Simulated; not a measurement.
# Second-order quadrupolar lines: ¹⁷O in SiO₂

Cristobalite (SiO₂), tetragonal, space group P4₁2₁2 (No. 92). The field gradients at the nuclei come from a PBEsol calculation by the program. ¹⁷O has spin 5/2. Drawn is its central transition under fast spinning, to second order in the quadrupolar coupling, with 2.2 ppm of broadening; dotted lines mark the isotropic shift.

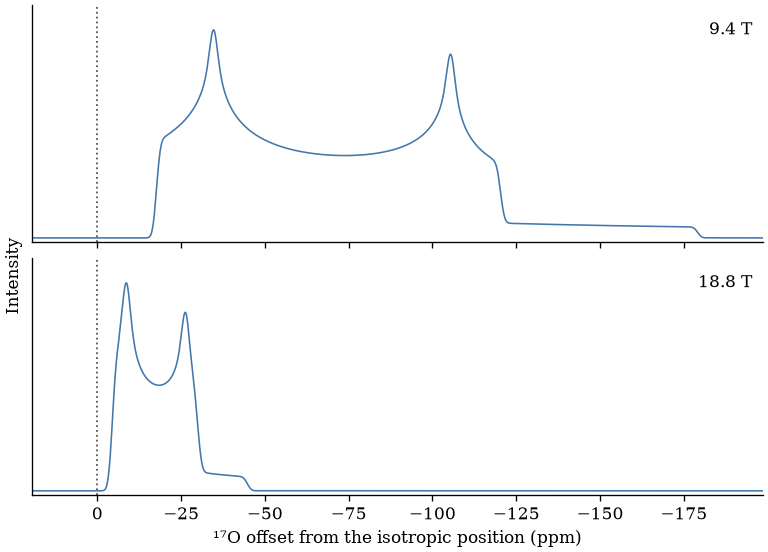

| site | neighbours | atoms in the computed cell | C_Q (MHz) | η |
| --- | --- | --- | --- | --- |
| O | the bridge Si–O–Si (angle 144°) | 8 | 5.92 | 0.17 |

The steps and horns of the line aren't separate sites; they belong to crystallites turned differently against the field. In silica, couplings of ¹⁷O computed this way come out about a tenth above measured ones. The second-order effect pulls the line to the right of its isotropic position, the centre of gravity of O by 72.0 ppm at 9.4 T and by 18.0 ppm at 18.8 T. In ppm it falls with the square of the field, so the width shrinks by the same factor, 4.0.

Measured cost: 2.7 s on 4 threads of Arm Neoverse V1, shared host (SCF and fields at the nuclei, PBEsol, SiO2, 12 atoms, k-mesh 4×4×3, cutoff 420 eV).
